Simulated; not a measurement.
**Mo12C: geometry relaxation (part 1 of 2)**

System: Mo12C (slab, 13 atoms in the cell).
Method: DFT LDA, scalar-relativistic, plane waves, PAW, no spin polarisation.

The structure derives from an entry of the Crystallography Open Database. The input holds or restrains some coordinates. Forces given for the steps count only the free coordinates. Figures and captions count atoms from 1; the log counts them from 0 in places.

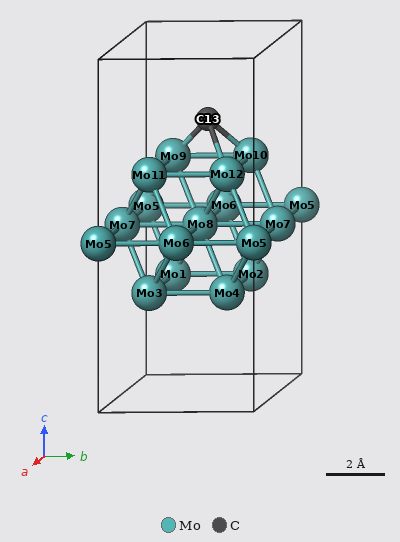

*The input geometry (ball-and-stick view of the cell of the calculation, with the vacuum cut short, seen slightly off an axis; atoms are numbered from 1 in the order of the input). An atom can appear more than once, as a periodic image.*

## Results in brief

| quantity | value |
| --- | --- |
| outcome | converged under the restraints of the input |
| electrons treated | 172 |
| free energy | −58344.7913 eV |
| work function, top face | 5.70 eV |
| work function, bottom face | 4.97 eV |
| Fermi energy | 3.974 eV |
| gap on the k-point mesh | none (metallic) |
| final volume | 540.47 Å³ |
| work function (upper face) | 5.70 eV |
| largest force (length of the vector) at the end, held atoms and coordinates included | 2.113 eV/Å |
| hardware | 4 threads of Arm Neoverse N1, 98 GiB of memory available, shared host |
| wall time | 2.1 min (CPU time 8.4 min) |
| peak memory | 1.6 GiB |

## Input file
```yaml
crystal:
  lattice:
    - [5.3887247571, 0.0, 0.0]
    - [-1.7962415857, 5.0805384236, 0.0]
    - [0.0, 0.0, 19.7413781192]
  atoms:
    - { symbol: Mo, position: [0.25, 0.25, 0.2026200996] }
    - { symbol: Mo, position: [0.25, 0.75, 0.2026200996] }
    - { symbol: Mo, position: [0.75, 0.25, 0.2026200996] }
    - { symbol: Mo, position: [0.75, 0.75, 0.2026200996] }
    - { symbol: Mo, position: [0.0, 0.0, 0.3100443415] }
    - { symbol: Mo, position: [0.0, 0.5, 0.3100443415] }
    - { symbol: Mo, position: [0.5, 0.0, 0.3100443415] }
    - { symbol: Mo, position: [0.5, 0.5, 0.3100443415] }
    - { symbol: Mo, position: [0.25, 0.25, 0.4174672138] }
    - { symbol: Mo, position: [0.25, 0.75, 0.4174672138] }
    - { symbol: Mo, position: [0.75, 0.25, 0.4174672138] }
    - { symbol: Mo, position: [0.75, 0.75, 0.4174672138] }
    - { symbol: C, position: [0.3333333333, 0.5, 0.4893973491] }
basis:
  ecutwfc: 420
kpoints:
  mp_grid: { grid: [5, 5, 1] }
hamiltonian:
  xc: lda
scf:
  occupations: { method: gaussian, width: 0.1 }
output:
  forces: true
  eigenvalues: true
relax:
  adjacent_minimum: "off"
  f_tol: 0.025
  max_steps: 16
  constraints:
    - { sites: [0, 1, 2, 3, 4, 5, 6, 7, 8, 9, 10, 11] }
    - { sites: [12], fix: xy }
efield:
  axis: 3
  dipole_correction: true
  ramp_width: 0.04
```

Command:
```bash
dft run input.yaml --threads 4 --pin off --max-ram 12288MiB --backend cpu --events-out ev --progress --plain --runs-dir out
```

## The program's output
```
Engine: dft, aarch64-unknown-linux-gnu
Pseudopotentials: kind: paw
Pseudopotential: Mo, paw, valence charge 14, recommended cutoff 420 eV (normal), Mo.paw
Pseudopotential: C, paw, valence charge 4, recommended cutoff 420 eV (normal), C.paw
Functional definition: SPW92
  exchange = slater_x
  correlation = pw_c
Crystal: 13 atoms, lattice volume = 540.472 Å³
Basis set: ecut = 420 eV, 10549 PW (Γ)
Bands: 104, of which v1, the nominal top of the filled ones, is band 86 counted from 1 (85 counted from 0)
Symmetry: 1 space group operations
Space group: P1 (ITA 1), of the structure as read, at distance tolerance 8.1e-5 Å
k-points: 13 of 25 (time reversal used)
Non-local potential: Mo, projectors of the file, l = 0: 3, l = 1: 2, l = 2: 2, l = 3: 1
Non-local potential: C, projectors of the file, l = 0: 2, l = 1: 2, l = 2: 1
PAW form: soft (Blöchl's): semilocal exchange-correlation on the pseudo side does not see the compensation charge
PAW frozen core: Mo, regenerated for the run's functional, and the local potential with it (the file was generated under x = pbe(κ = 0.804, μ = 0.2195149727645171), c = pbe(β = 0.06672455060314922))
PAW frozen core: C, regenerated for the run's functional, and the local potential with it (the file was generated under x = pbe(κ = 0.804, μ = 0.2195149727645171), c = pbe(β = 0.06672455060314922))
PAW one-centre angular grid: Mo, 590 points (default); XC on 64 Gauss nodes
PAW one-centre angular grid: C, 110 points (default); XC on 64 Gauss nodes
Initial density: superposition of atomic densities (neutral atoms: chi_scale 0, normalization atom), corrected by the library's trained network
Initial wavefunctions: pseudopotential atomic-orbital guess
Functional: x = slater, c = lda
SCF iter   1: F=—  HF=-58344.711915 eV  |F-HF|=—  |Δ(HF+E_count)|=         —  Δρ=6.94e-3  dr2=3.37e-1  ethr=1.77e-3  p=-0.113 e·Å  D=-3.79e-2 V/Å  ΔV_dip=0.75 eV  dr2_dipole=1.22e-2  V_vac-E_F(+/−)=5.73/4.99 eV  ⟨swp⟩=9.0  Hψ=6817  notcnv=0
efield: sawtooth ramp at fractional position 0.8260 (placed from the atoms, in the widest stretch of the axis that holds none; the zero of the levels goes with the place), width 0.0400; the density the first Hamiltonian is built on has a dipole p = -0.113 e·Å; the dipole correction subtracts the counter field D = -3.79e-2 V/Å, which shifts the + side's vacuum level by +0.75 eV against the − side's; the planar-averaged density in the ramp window peaks in size at 6.6e-5 e/Å³
preconditioner: auto → LDOS  [metal: Δε(μ)=0.035 eV  Ē_g=4.132 eV  σ=0.100 eV  W_gap=0.19  n_scr=94 (ndim 8)  ℏωp=13.9 eV  f_vac=0.568  D(μ)=13.67/eV (n_scr^D=88)  β→1.0]
SCF iter   2: F=—  HF=-58344.687595 eV  |F-HF|=—  |Δ(HF+E_count)|=   2.43e-2  Δρ=2.82e-3  dr2=8.10e-2  ethr=1.96e-4  p=-0.127 e·Å  D=-4.26e-2 V/Å  ΔV_dip=0.84 eV  dr2_dipole=6.73e-5  V_vac-E_F(+/−)=5.83/4.99 eV  ⟨swp⟩=2.1  Hψ=2167  notcnv=0  defer=53
SCF iter   3: F=—  HF=-58344.677435 eV  |F-HF|=—  |Δ(HF+E_count)|=   1.02e-2  Δρ=7.05e-4  dr2=7.67e-3  ethr=4.71e-5  p=-0.128 e·Å  D=-4.28e-2 V/Å  ΔV_dip=0.84 eV  dr2_dipole=3.19e-4  V_vac-E_F(+/−)=5.83/4.98 eV  ⟨swp⟩=2.6  Hψ=2219  notcnv=0  defer=53
SCF iter   4: F=—  HF=-58344.677069 eV  |F-HF|=—  |Δ(HF+E_count)|=   3.66e-4  Δρ=2.03e-4  dr2=5.35e-4  ethr=4.46e-6  p=-0.130 e·Å  D=-4.35e-2 V/Å  ΔV_dip=0.86 eV  dr2_dipole=6.69e-5  V_vac-E_F(+/−)=5.84/4.98 eV  ⟨swp⟩=2.5  Hψ=1944  notcnv=0  defer=42
SCF iter   5: F=—  HF=-58344.677065 eV  |F-HF|=—  |Δ(HF+E_count)|=   4.54e-6  Δρ=6.61e-5  dr2=5.65e-5  ethr=3.11e-7  p=-0.131 e·Å  D=-4.37e-2 V/Å  ΔV_dip=0.86 eV  dr2_dipole=9.12e-6  V_vac-E_F(+/−)=5.84/4.98 eV  ⟨swp⟩=2.3  Hψ=2121  notcnv=0  defer=1
SCF iter   6: F=-58344.677069 eV  HF=-58344.677074 eV  |F-HF|=4.37e-6  |Δ(HF+E_count)|=   9.00e-6  Δρ=2.29e-5  dr2=6.55e-6  ethr=9.08e-9  p=-0.131 e·Å  D=-4.38e-2 V/Å  ΔV_dip=0.87 eV  dr2_dipole=6.66e-7  V_vac-E_F(+/−)=5.84/4.98 eV  ⟨swp⟩=13.5  Hψ=6844  notcnv=0
SCF 1 converged in 6 iterations: F = -58344.677069 eV  dr2 = 6.55e-6
  greatest PAW one-centre occupation: 0.999 electrons in one spin orbital (limit 2), on the Mo atom at site 8 (counted from 0), in its partial waves of l = 0
relax step   1: F+E_penalty+E_count = -58344.67706943 eV  Δ(F+E_penalty+E_count) = +0.000e0 eV  max|allowed force component| = 1.989e0 eV/Å  Δτ_max = 0.0000 Å  (6 SCF iters, dr2 threshold 1.56e-5 eV, accepted)
Initial density: handed on by an earlier stage of this run
Initial wavefunctions: those handed on with the density
iter 1 solved again at ethr=4.28e-5 eV; its pass at ethr=3.10e-3 eV (dr2=7.36e-2 eV) is discarded
SCF iter   1: F=—  HF=-58344.798999 eV  |F-HF|=—  |Δ(HF+E_count)|=         —  Δρ=2.81e-3  dr2=7.87e-2  ethr=4.28e-5  p=-0.131 e·Å  D=-4.38e-2 V/Å  ΔV_dip=0.87 eV  dr2_dipole=4.33e-3  V_vac-E_F(+/−)=5.84/4.98 eV  ⟨swp⟩=2.0  Hψ=3917  notcnv=0  defer=112
efield: sawtooth ramp at fractional position 0.8260 (handed on by an earlier solve), width 0.0400; the density the first Hamiltonian is built on has a dipole p = -0.131 e·Å; the dipole correction subtracts the counter field D = -4.38e-2 V/Å, which shifts the + side's vacuum level by +0.87 eV against the − side's; the planar-averaged density in the ramp window peaks in size at 5.7e-6 e/Å³
preconditioner: auto → LDOS  [metal: Δε(μ)=0.006 eV  Ē_g=4.154 eV  σ=0.100 eV  W_gap=0.03  n_scr=94 (ndim 8)  ℏωp=13.9 eV  f_vac=0.570  D(μ)=13.18/eV (n_scr^D=80)  β→1.0]
SCF iter   2: F=—  HF=-58344.795625 eV  |F-HF|=—  |Δ(HF+E_count)|=   3.37e-3  Δρ=2.29e-3  dr2=5.84e-2  ethr=4.28e-5  p=-0.115 e·Å  D=-3.85e-2 V/Å  ΔV_dip=0.76 eV  dr2_dipole=2.23e-3  V_vac-E_F(+/−)=5.73/4.97 eV  ⟨swp⟩=3.1  Hψ=2337  notcnv=0  defer=112
SCF iter   3: F=—  HF=-58344.783843 eV  |F-HF|=—  |Δ(HF+E_count)|=   1.18e-2  Δρ=3.64e-4  dr2=1.70e-3  ethr=3.40e-5  p=-0.118 e·Å  D=-3.94e-2 V/Å  ΔV_dip=0.78 eV  dr2_dipole=1.05e-4  V_vac-E_F(+/−)=5.75/4.97 eV  ⟨swp⟩=2.2  Hψ=1901  notcnv=0  defer=111
SCF iter   4: F=—  HF=-58344.783553 eV  |F-HF|=—  |Δ(HF+E_count)|=   2.90e-4  Δρ=9.66e-5  dr2=1.43e-4  ethr=9.90e-7  p=-0.117 e·Å  D=-3.90e-2 V/Å  ΔV_dip=0.77 eV  dr2_dipole=1.65e-5  V_vac-E_F(+/−)=5.74/4.97 eV  ⟨swp⟩=3.0  Hψ=2327  notcnv=0  defer=111
SCF iter   5: F=-58344.783546 eV  HF=-58344.783556 eV  |F-HF|=1.01e-5  |Δ(HF+E_count)|=   3.17e-6  Δρ=2.95e-5  dr2=1.43e-5  ethr=5.81e-8  p=-0.116 e·Å  D=-3.88e-2 V/Å  ΔV_dip=0.77 eV  dr2_dipole=1.87e-6  V_vac-E_F(+/−)=5.74/4.97 eV  ⟨swp⟩=11.5  Hψ=7042  notcnv=0
SCF 2 converged in 5 iterations: F = -58344.783546 eV  dr2 = 1.43e-5
relax step   2: F+E_penalty+E_count = -58344.78354630 eV  Δ(F+E_penalty+E_count) = -1.065e-1 eV  max|allowed force component| = 5.549e-1 eV/Å  Δτ_max = 0.0821 Å  (5 SCF iters, dr2 threshold 1.00e-4 eV, accepted)
SCF iter   1: F=—  HF=-58344.793170 eV  |F-HF|=—  |Δ(HF+E_count)|=         —  Δρ=1.05e-3  dr2=1.10e-2  ethr=5.81e-5  p=-0.116 e·Å  D=-3.88e-2 V/Å  ΔV_dip=0.77 eV  dr2_dipole=5.60e-4  V_vac-E_F(+/−)=5.74/4.97 eV  ⟨swp⟩=2.0  Hψ=2192  notcnv=0  defer=32
efield: sawtooth ramp at fractional position 0.8260 (handed on by an earlier solve), width 0.0400; the density the first Hamiltonian is built on has a dipole p = -0.116 e·Å; the dipole correction subtracts the counter field D = -3.88e-2 V/Å, which shifts the + side's vacuum level by +0.77 eV against the − side's; the planar-averaged density in the ramp window peaks in size at 5.7e-6 e/Å³
preconditioner: auto → LDOS  [metal: Δε(μ)=0.029 eV  Ē_g=4.156 eV  σ=0.100 eV  W_gap=0.16  n_scr=94 (ndim 8)  ℏωp=13.9 eV  f_vac=0.570  D(μ)=13.02/eV (n_scr^D=80)  β→1.0]
SCF iter   2: F=—  HF=-58344.792914 eV  |F-HF|=—  |Δ(HF+E_count)|=   2.56e-4  Δρ=8.42e-4  dr2=7.75e-3  ethr=6.42e-6  p=-0.109 e·Å  D=-3.66e-2 V/Å  ΔV_dip=0.72 eV  dr2_dipole=1.89e-4  V_vac-E_F(+/−)=5.69/4.97 eV  ⟨swp⟩=3.0  Hψ=2512  notcnv=0  defer=42
SCF iter   3: F=—  HF=-58344.791336 eV  |F-HF|=—  |Δ(HF+E_count)|=   1.58e-3  Δρ=1.57e-4  dr2=3.29e-4  ethr=4.50e-6  p=-0.111 e·Å  D=-3.70e-2 V/Å  ΔV_dip=0.73 eV  dr2_dipole=1.98e-5  V_vac-E_F(+/−)=5.70/4.97 eV  ⟨swp⟩=3.0  Hψ=1912  notcnv=0  defer=42
SCF iter   4: F=—  HF=-58344.791263 eV  |F-HF|=—  |Δ(HF+E_count)|=   7.29e-5  Δρ=3.90e-5  dr2=2.37e-5  ethr=1.91e-7  p=-0.110 e·Å  D=-3.69e-2 V/Å  ΔV_dip=0.73 eV  dr2_dipole=2.69e-6  V_vac-E_F(+/−)=5.70/4.97 eV  ⟨swp⟩=2.9  Hψ=2597  notcnv=0  defer=42
SCF iter   5: F=-58344.791263 eV  HF=-58344.791265 eV  |F-HF|=1.61e-6  |Δ(HF+E_count)|=   1.49e-6  Δρ=1.20e-5  dr2=2.59e-6  ethr=1.12e-8  p=-0.110 e·Å  D=-3.68e-2 V/Å  ΔV_dip=0.73 eV  dr2_dipole=3.03e-7  V_vac-E_F(+/−)=5.69/4.97 eV  ⟨swp⟩=12.2  Hψ=6176  notcnv=0
SCF 3 converged in 5 iterations: F = -58344.791263 eV  dr2 = 2.59e-6
relax step   3: F+E_penalty+E_count = -58344.79126332 eV  Δ(F+E_penalty+E_count) = -7.717e-3 eV  max|allowed force component| = 3.268e-2 eV/Å  Δτ_max = 0.0292 Å  (5 SCF iters, dr2 threshold 1.92e-5 eV, accepted)
SCF iter   1: F=—  HF=-58344.790976 eV  |F-HF|=—  |Δ(HF+E_count)|=         —  Δρ=5.81e-5  dr2=2.60e-5  ethr=1.88e-7  p=-0.110 e·Å  D=-3.68e-2 V/Å  ΔV_dip=0.73 eV  dr2_dipole=4.34e-7  V_vac-E_F(+/−)=5.69/4.97 eV  ⟨swp⟩=2.0  Hψ=2154  notcnv=0
efield: sawtooth ramp at fractional position 0.8260 (handed on by an earlier solve), width 0.0400; the density the first Hamiltonian is built on has a dipole p = -0.110 e·Å; the dipole correction subtracts the counter field D = -3.68e-2 V/Å, which shifts the + side's vacuum level by +0.73 eV against the − side's; the planar-averaged density in the ramp window peaks in size at 5.7e-6 e/Å³
preconditioner: auto → LDOS  [metal: Δε(μ)=0.028 eV  Ē_g=4.153 eV  σ=0.100 eV  W_gap=0.15  n_scr=94 (ndim 8)  ℏωp=13.9 eV  f_vac=0.570  D(μ)=13.05/eV (n_scr^D=80)  β→1.0]
SCF iter   2: F=—  HF=-58344.791296 eV  |F-HF|=—  |Δ(HF+E_count)|=   3.19e-4  Δρ=4.46e-5  dr2=2.14e-5  ethr=1.51e-8  p=-0.110 e·Å  D=-3.69e-2 V/Å  ΔV_dip=0.73 eV  dr2_dipole=8.13e-7  V_vac-E_F(+/−)=5.70/4.97 eV  ⟨swp⟩=3.0  Hψ=2605  notcnv=0
SCF iter   3: F=—  HF=-58344.791292 eV  |F-HF|=—  |Δ(HF+E_count)|=   3.64e-6  Δρ=6.38e-6  dr2=3.91e-7  ethr=1.24e-8  p=-0.110 e·Å  D=-3.69e-2 V/Å  ΔV_dip=0.73 eV  dr2_dipole=2.38e-9  V_vac-E_F(+/−)=5.70/4.97 eV  ⟨swp⟩=2.6  Hψ=1800  notcnv=0
SCF iter   4: F=-58344.791292 eV  HF=-58344.791292 eV  |F-HF|=6.73e-9  |Δ(HF+E_count)|=   4.24e-8  Δρ=1.77e-6  dr2=2.42e-8  ethr=5.81e-11  p=-0.110 e·Å  D=-3.69e-2 V/Å  ΔV_dip=0.73 eV  dr2_dipole=2.86e-10  V_vac-E_F(+/−)=5.70/4.97 eV  ⟨swp⟩=9.2  Hψ=6379  notcnv=0
SCF 4 converged in 4 iterations: F = -58344.791292 eV  dr2 = 2.42e-8
relax step   4: F+E_penalty+E_count = -58344.79129200 eV  Δ(F+E_penalty+E_count) = -2.868e-5 eV  max|allowed force component| = 3.361e-4 eV/Å  Δτ_max = 0.0016 Å  (4 SCF iters, accepted)
```

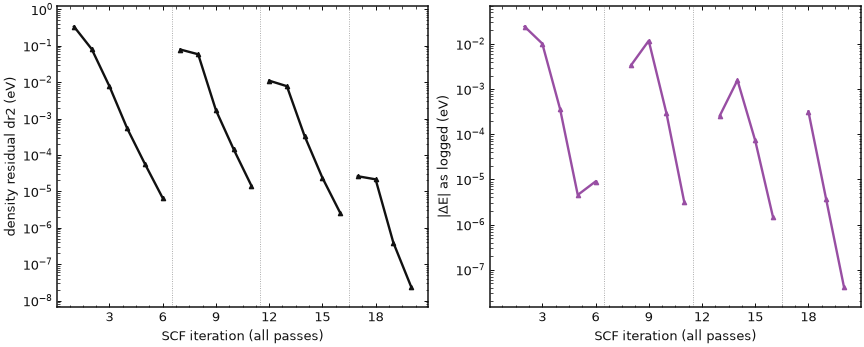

*Convergence of the self-consistent field: density residual dr2 and size of the energy change against the SCF iteration. The dotted lines part the SCF passes of the relaxation: geometry steps, rejected trials and re-solves on a re-selected basis.*

The passes take 6, 5, 5 and 4 iterations.

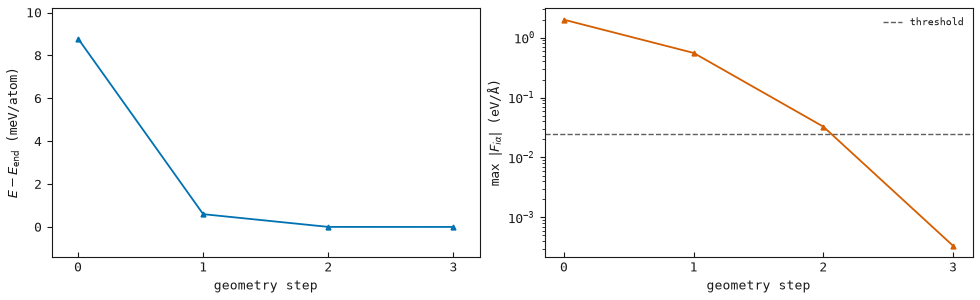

*Progress of the restrained relaxation, step by step (the first geometry is step 0 here and step 1 in the log).*

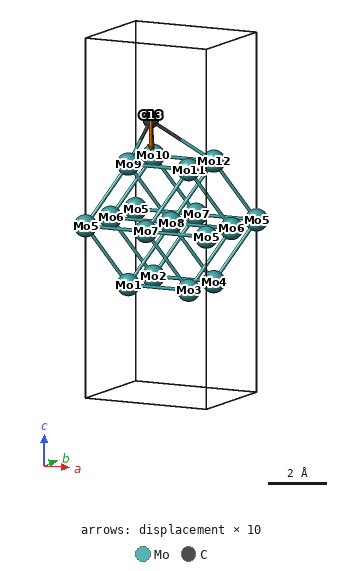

*The starting structure with the displacements as orange arrows, magnified 10 times (ball-and-stick view of the cell of the calculation, with the vacuum cut short, seen slightly off an axis).*

The atom that moves furthest is C13 (0.11 Å). Mo stays in place. The cell stays as it was. Among the contacts that change: Mo9–C13 1.905 → 1.825 Å, Mo10–C13 2.106 → 2.034 Å, Mo12–C13 2.618 → 2.561 Å. Among the angles that change: Mo9–C13–Mo10 84.2° → 88.4°, Mo9–C13–Mo12 85.4° → 88.7°, Mo10–C13–Mo12 68.6° → 70.8°. After 3 geometry steps the energy has fallen by 8.8 meV per atom. Largest force component: 2 eV/Å at the start, 0.00034 eV/Å at the end. (Atoms are counted from 1 in the order of the input.)

```
SCF converged after 4 iterations
Free energy (F): -58344.791292 eV
Harris-Foulkes:  -58344.791292 eV  (|F-HF|=6.73e-9)
Internal energy: -58344.726067 eV  (E = F + TS)
E sigma→0 (E₀):  -58344.758679 eV
Entropy (-TS):   -0.065225 eV (-5.017 meV/atom)
Fermi energy:    3.973538 eV
Dipole field:    D = -0.036876 V/Å  (p = -0.110141 e·Å, saw-weighted, corrected)
Work function:   Φ+ = 5.6954 eV   Φ− = 4.9674 eV
Levels:          The Fermi level and band energies are counted from a zero that moves with the ramp; work functions are not
```
